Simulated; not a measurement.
## Run report: TaBeB, single-point calculation

TaBeB (P-6m2, 3 atoms in the cell), computed with DFT r2SCAN, spin-orbit coupling, plane waves, PAW.

The structure derives from a Materials Project entry. It belongs to a series of runs on one base structure; here: spin-orbit coupling: topological invariants. Figures and captions count atoms from 1; the log counts them from 0 in places.

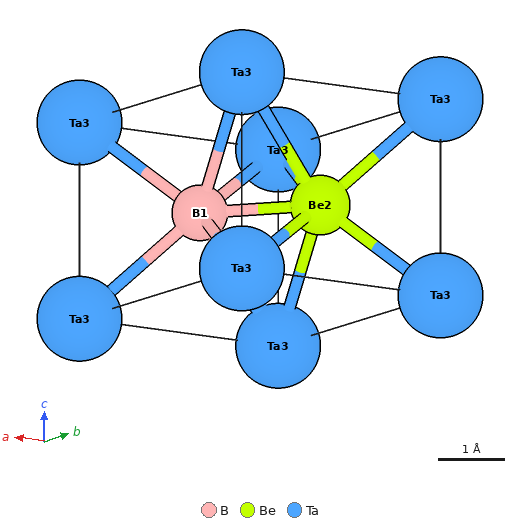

The structure as given in the input (ball-and-stick view of the cell of the calculation, seen at an oblique angle; atoms are numbered from 1 in the order of the input). An atom can appear more than once, as a periodic image.

## Input
```yaml
crystal:
  lattice:
    - [3.249903085, 0.0, 0.0]
    - [-1.6249515425, 2.8144986315, 0.0]
    - [0.0, 0.0, 3.2461019027]
  atoms:
    - { symbol: B, position: [0.6666666667, 0.3333333333, 0.5] }
    - { symbol: Be, position: [0.3333333333, 0.6666666667, 0.5] }
    - { symbol: Ta, position: [0.0, 0.0, 0.0] }
basis:
  ecutwfc: 500
  ecutrho_ratio: 4
kpoints:
  mp_grid: { grid: [6, 6, 6] }
hamiltonian:
  xc: r2scan
scf:
  occupations: { method: gaussian, width: 0.05 }
output:
  forces: true
  stress: true
  eigenvalues: true
  populations: true
  topological_invariants: true
magnetization:
  noncollinear: true
  spin_orbit: true
```

Launch command:
```bash
dft run input.yaml --threads 4 --pin off --max-ram 9216MiB --backend cpu --events-out ev --progress --plain --runs-dir out
```

## Log
```
band count auto-derived: 28 (N_el = 18.0; filled up to band 18; 26 without output.topological_invariants, output.pair_interaction, output.eigenstates.de_dk, output.active_space.bands or, under a hybrid functional, output.transmission)
Engine: dft, aarch64-unknown-linux-gnu
Pseudopotentials: kind: paw_fr
Pseudopotential: B, paw_fr, valence charge 3, recommended cutoff 500 eV (meta_gga), B.paw#standard-fr
Pseudopotential: Be, paw_fr, valence charge 2, recommended cutoff 500 eV (meta_gga), Be.paw#standard-fr
Pseudopotential: Ta, paw_fr, valence charge 13, recommended cutoff 500 eV (meta_gga), Ta.paw#standard-fr
Functional definition: r2SCAN
  parameter k0 = 0.174
  parameter k1 = 0.065
  parameter a1 = 4.9479
  exchange = r2scan_x(k0 = k0, k1 = k1, a1 = a1)
  correlation = r2scan_c
non-collinear run that drives no moment, with spin-orbit: no starting moment large enough to seed its density (crystal.atoms[].spin), no starting occupations that ask for one, no magnetisation constraint and no magnetic field, so the semilocal B_xc is pinned to zero
Crystal: 3 atoms, lattice volume = 29.692 Å³
Basis set: ecut = 500 eV, 761 PW (Γ), exchange–correlation on 96×96×96 points (64 copies of the dense FFT grid, shifted against one another)
Bands: 28, of which v1, the nominal top of the filled ones, is band 18 counted from 1 (17 counted from 0)
Symmetry: 12 space group operations + 12 with time reversal
Magnetic group: BNS 187.210 (UNI 1440), of the structure as read, at distance tolerance 3.1e-5 Å
k-points: 28 of 216 (time reversal used)
Projection manifold: j_resolved (fully-relativistic pseudo-atomic orbitals)
Non-local potential: B, projectors of the file, l = 0: 2, l = 1: 4, l = 2: 2
Non-local potential: Be, projectors of the file, l = 0: 2, l = 1: 4, l = 2: 2
Non-local potential: Ta, projectors of the file, l = 0: 3, l = 1: 4, l = 2: 4, l = 3: 2
PAW form: soft (Blöchl's): semilocal exchange-correlation on the pseudo side does not see the compensation charge
PAW frozen core: B, regenerated for the run's functional (the file was generated under x = pbe(κ = 0.804, μ = 0.2195149727645171), c = pbe(β = 0.06672455060314922))
PAW frozen core: Be, regenerated for the run's functional (the file was generated under x = pbe(κ = 0.804, μ = 0.2195149727645171), c = pbe(β = 0.06672455060314922))
PAW frozen core: Ta, regenerated for the run's functional (the file was generated under x = pbe(κ = 0.804, μ = 0.2195149727645171), c = pbe(β = 0.06672455060314922))
PAW one-centre angular grid: B, 302 points (default); XC on 160 Gauss nodes
PAW one-centre angular grid: Be, 302 points (default); XC on 224 Gauss nodes
PAW one-centre angular grid: Ta, 590 points (default); XC on 160 Gauss nodes
Initial density: superposition of atomic densities (chi_scale 0.1, normalization cell, long waves kept (reshape's long-wave potential 0.00 eV rms))
Initial wavefunctions: pseudopotential atomic-orbital guess
Functional: x = r2scan, c = r2scan; τ floored in thin density (d = 2e-4 eV/Å³)
SCF iter   1: F=—  HF=-10173.301811 eV  |F-HF|=—  |Δ(HF+E_count)|=         —  Δρ=7.93e-2  dr2=3.54e0  dr2_τ=8.39e-2  dr2_m=0.00e0 (ungated)  ethr=3.10e-3  |M|=0.00e0 ∫|m|=0.00e0 μB  |m|>n=0.0e0 m-floor=0.0e0 τ_xc=0.0e0  β_m=0.30  ⟨swp⟩=6.4  Hψ=4362  notcnv=0  defer=9
preconditioner: auto → none  [metal: Δε(μ)=0.047 eV  Ē_g=10.368 eV  σ=0.050 eV  W_gap=0.48  n_scr=8 (ndim 8)  ℏωp=21.5 eV  f_vac=0.000  D(μ)=0.92/eV (n_scr^D=8)  sad-step TF]
SCF iter   2: F=—  HF=-10172.855686 eV  |F-HF|=—  |Δ(HF+E_count)|=   4.46e-1  Δρ=5.50e-2  dr2=1.65e0  dr2_τ=6.27e-3  dr2_m=0.00e0 (ungated)  ethr=3.10e-3  |M|=0.00e0 ∫|m|=0.00e0 μB  |m|>n=0.0e0 m-floor=0.0e0 τ_xc=0.0e0  β_m=0.61  ⟨swp⟩=2.9  Hψ=1493  notcnv=0  defer=92
SCF iter   3: F=—  HF=-10172.470400 eV  |F-HF|=—  |Δ(HF+E_count)|=   3.85e-1  Δρ=5.36e-3  dr2=4.96e-3  dr2_τ=4.77e-4  dr2_m=0.00e0 (ungated)  ethr=3.10e-3  |M|=0.00e0 ∫|m|=0.00e0 μB  |m|>n=0.0e0 m-floor=0.0e0 τ_xc=0.0e0  β_m=0.62  ⟨swp⟩=3.0  Hψ=1486  notcnv=0  defer=92
SCF iter   4: F=—  HF=-10172.472933 eV  |F-HF|=—  |Δ(HF+E_count)|=   2.53e-3  Δρ=1.93e-3  dr2=4.21e-4  dr2_τ=1.97e-5  dr2_m=0.00e0 (ungated)  ethr=2.76e-5  |M|=0.00e0 ∫|m|=0.00e0 μB  |m|>n=0.0e0 m-floor=0.0e0 τ_xc=0.0e0  β_m=0.70  ⟨swp⟩=2.9  Hψ=1664  notcnv=0  defer=88
SCF iter   5: F=—  HF=-10172.473540 eV  |F-HF|=—  |Δ(HF+E_count)|=   6.08e-4  Δρ=3.83e-4  dr2=4.59e-5  dr2_τ=9.24e-7  dr2_m=0.00e0 (ungated)  ethr=2.34e-6  |M|=0.00e0 ∫|m|=0.00e0 μB  |m|>n=0.0e0 m-floor=0.0e0 τ_xc=0.0e0  β_m=0.80  ⟨swp⟩=2.0  Hψ=1200  notcnv=0  defer=88
SCF iter   6: F=—  HF=-10172.473542 eV  |F-HF|=—  |Δ(HF+E_count)|=   1.74e-6  Δρ=9.73e-5  dr2=4.20e-6  dr2_τ=2.59e-7  dr2_m=0.00e0 (ungated)  ethr=2.55e-7  |M|=0.00e0 ∫|m|=0.00e0 μB  |m|>n=0.0e0 m-floor=0.0e0 τ_xc=0.0e0  β_m=0.76  ⟨swp⟩=2.0  Hψ=1156  notcnv=0  defer=88
SCF iter   7: F=-10172.473541 eV  HF=-10172.473541 eV  |F-HF|=2.71e-8  |Δ(HF+E_count)|=   1.13e-6  Δρ=1.40e-5  dr2=5.49e-8  dr2_τ=2.72e-10  dr2_m=0.00e0 (ungated)  ethr=5.56e-10  |M|=0.00e0 ∫|m|=0.00e0 μB  |m|>n=0.0e0 m-floor=0.0e0 τ_xc=0.0e0  ⟨swp⟩=10.4  Hψ=4131  notcnv=0
Converged-ψ floor refinement (derivative, response, wavefunction or occupation consumer): ⟨swp⟩=5.6  Hψ=5980  notcnv=0
SCF 1 converged in 7 iterations: F = -10172.473541 eV  dr2 = 5.49e-8
  greatest PAW one-centre occupation: 0.998 electrons in one spin orbital (limit 2), on the Ta atom at site 2 (counted from 0), in its partial waves of l = 0
```

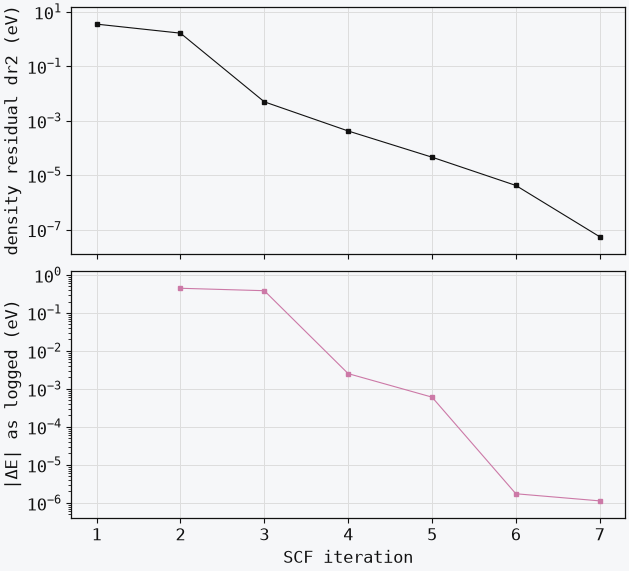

Convergence of the self-consistent field: density residual dr2 and size of the energy change against the SCF iteration. The residual falls at every step.

```
NSCF: frozen V_eff on 36 k-points
SCF converged after 7 iterations
Magnetization: |M| = 0.0000 μB,  M = (+0.0000, +0.0000, +0.0000) μB
Absolute magnetization: 0.0000 μB (∫|m|)
  site 0: m = (+0.0000, +0.0000, +0.0000) μB, |m| = 0.0000 μB  (R = 0.77 Å)
  site 1: m = (+0.0000, +0.0000, +0.0000) μB, |m| = 0.0000 μB  (R = 0.77 Å)
  site 2: m = (+0.0000, +0.0000, +0.0000) μB, |m| = 0.0000 μB  (R = 1.02 Å)
Free energy (F): -10172.473541 eV
Harris-Foulkes:  -10172.473541 eV  (|F-HF|=2.71e-8)
Internal energy: -10172.472823 eV  (E = F + TS)
E sigma→0 (E₀):  -10172.473182 eV
Entropy (-TS):   -0.000718 eV (-0.239 meV/atom)
Fermi energy:    16.124459 eV
--- Per-component energies (eV) ---
  E_band       = -113.429493
  E_kinetic    = 438.881629
  E_local      = -638.140483  (includes V_loc(G=0)·N_el)
  E_nonlocal   = 26.975106
  E_hartree    = 228.886363
  E_xc         = -256.433235
  E_vxc        = -287.843004  (∫ρ·V_xc dr)
  E_paw        = -8537.397914  (= ΣΔE_a)
  E_vpaw       = -124.993325  (= ΣTr[D̂ρ^β])
  E_aug_tail   = 0.000070  (compensation charges beyond the density's cutoff)
  E_vtau       = 13.922605  (kinetic-family band-sum trace: ∫τ·v_τ [+ j·A + Jᵃ·Aᵃ] dr)
  E_ewald      = -1434.431219
  E_core_change = -0.813140  (= ΣΔE_core)
  E_smearing   = -0.000718  (= −TS)
  E_closure    = -0.000000  (closes the sum)
  Σ components = -10172.473541   (vs F -10172.473541, Δ=0.00e0)
--- Forces (eV/Å), atoms counted from 1 ---
  atom   1  B      0.00000000     0.00000000     0.00000000
  atom   2  Be     0.00000000    -0.00000000     0.00000000
  atom   3  Ta    -0.00000000     0.00000000     0.00000000
  max |Σ_I F_I| component: 2.78e-17 eV/Å
--- Stress (GPa, compression-positive) ---
       -0.081940      -0.000000       0.000000
       -0.000000      -0.081940       0.000000
        0.000000       0.000000      -2.462848
  P = ⅓ Tr σ = -0.8756 GPa (-8.756 kbar)
--- Band table (eV; the first three rows and the last of 28) ---
  k-point 0: bands = ["-53.4562", "-53.4562", "-25.6083", "-25.6083", "-16.9480", "-16.9480", "-16.8273", "-16.8273", "3.5563", "3.5563", "13.1496", "13.1496", "13.2855", "13.2855", "13.4978", "13.4978", "15.6669", "15.6669", "18.8973", "18.8973", "19.2033", "19.2033", "21.3986", "21.3986", "21.4159", "21.4159", "22.3017", "22.3017"]
  k-point 1: bands = ["-53.4533", "-53.4533", "-25.6203", "-25.6203", "-17.0114", "-17.0114", "-16.8181", "-16.8181", "4.0558", "4.0558", "12.0110", "12.0110", "13.6181", "13.6519", "13.8518", "13.8518", "16.4537", "16.4537", "17.5056", "17.5056", "17.6065", "17.7767", "20.9670", "21.2004", "21.3457", "21.3457", "22.4452", "22.4452"]
  k-point 2: bands = ["-53.4476", "-53.4476", "-25.6446", "-25.6446", "-17.1342", "-17.1342", "-16.7996", "-16.7996", "5.4085", "5.4085", "9.8228", "9.8228", "14.5470", "14.6829", "14.8102", "14.8102", "16.0448", "16.0448", "16.0520", "16.3310", "18.3824", "18.3824", "18.8962", "19.0652", "19.1817", "19.1817", "22.4884", "22.4884"]
  k-point 27: bands = ["-53.4203", "-53.4203", "-25.7417", "-25.7414", "-17.2305", "-17.2304", "-17.1291", "-17.1290", "7.4734", "7.5106", "9.5374", "9.5970", "11.9070", "12.0959", "12.6296", "12.6304", "13.4023", "13.5677", "20.0960", "20.1196", "21.4270", "21.4723", "22.3759", "22.4505", "22.5072", "22.9054", "23.3589", "23.4297"]
--- Löwdin populations: 3 sites ---
  site symbol       q [e]
     0      B      4.3451
     1     Be      0.5315
     2     Ta     12.7344
  spilling = 0.021609 (of n_electrons = 18.000000)
--- Topological invariants of the lowest 18 bands, as many as the electrons (of this functional, at the state reached) ---
  no Z2 indices: the filled and the empty bands are not found separated everywhere
  bands 18 and 19 are not found separated in these cells of the mesh, within one of each symmetry-equivalent set of those that the search began with, neighbours on one line: 6
    smallest gap kept 7.55e-4 eV, known to 1.1e-3 eV, at k = (0.0013, 0.0013, 0.3906) in reciprocal vectors, cells: 5
    smallest gap kept 0.0013 eV, known to 1.1e-3 eV, at k = (0.2452, 0.5095, 0.0386) in reciprocal vectors, cells: 1
  unless the bands touch there, this mesh does not resolve the cell: use a denser kpoints.mp_grid
  where that gap is no wider than the gaps at the run's k-points are known to, converge the SCF further (scf.convergence.dr2_threshold)
  smallest direct gap kept (no minimum is searched for): 7.55e-4 eV, known to 1.1e-3 eV, at k = (0.0013, 0.0013, 0.3906) in reciprocal vectors
  plane       ν
  k1 = 0      –   in a cell that reaches it, or an image of one, bands 18 and 19 are not found separated: smallest gap kept 7.55e-4 eV, known to 1.1e-3 eV, at k = (0.0013, 0.0013, 0.3906) in reciprocal vectors
  k1 = 1/2    0
  k2 = 0      –   in a cell that reaches it, or an image of one, bands 18 and 19 are not found separated: smallest gap kept 7.55e-4 eV, known to 1.1e-3 eV, at k = (0.0013, 0.0013, 0.3906) in reciprocal vectors
  k2 = 1/2    0
  k3 = 0      1
  k3 = 1/2    1
```

## File populations.tsv
```
# site	symbol	l	j	q
# orbitals = lowdin
# n_electrons = 18.000000
# spilling = 0.021609
0	B	0_2S	0.5	1.087492
0	B	1_2P	0.5	1.100862
0	B	1_2P	1.5	2.156763
1	Be	0_2S	0.5	0.531538
2	Ta	0_5S	0.5	1.940347
2	Ta	0_6S	0.5	0.570801
2	Ta	1_5P	0.5	1.996503
2	Ta	1_5P	1.5	3.990288
2	Ta	2_5D	1.5	1.817027
2	Ta	2_5D	2.5	2.419415
```

## Summary

- outcome: converged
- space group (tolerance 0.01 Å): P-6m2 (187)
- electrons treated: 18
- free energy: −10172.4735 eV
- Fermi energy: 16.124 eV
- gap on the k-point mesh: none (metallic)
- net moment of the cell: 0.00 μB
- integrated absolute moment: 0.00 μB
- pressure: −0.88 GPa
- largest force (length of the vector): under 0.001 eV/Å
- hardware: 4 threads of Arm Neoverse V2, 24 GiB of memory available, shared host
- wall time: 36 s (CPU time 2.2 min)
- peak memory: 0.81 GiB
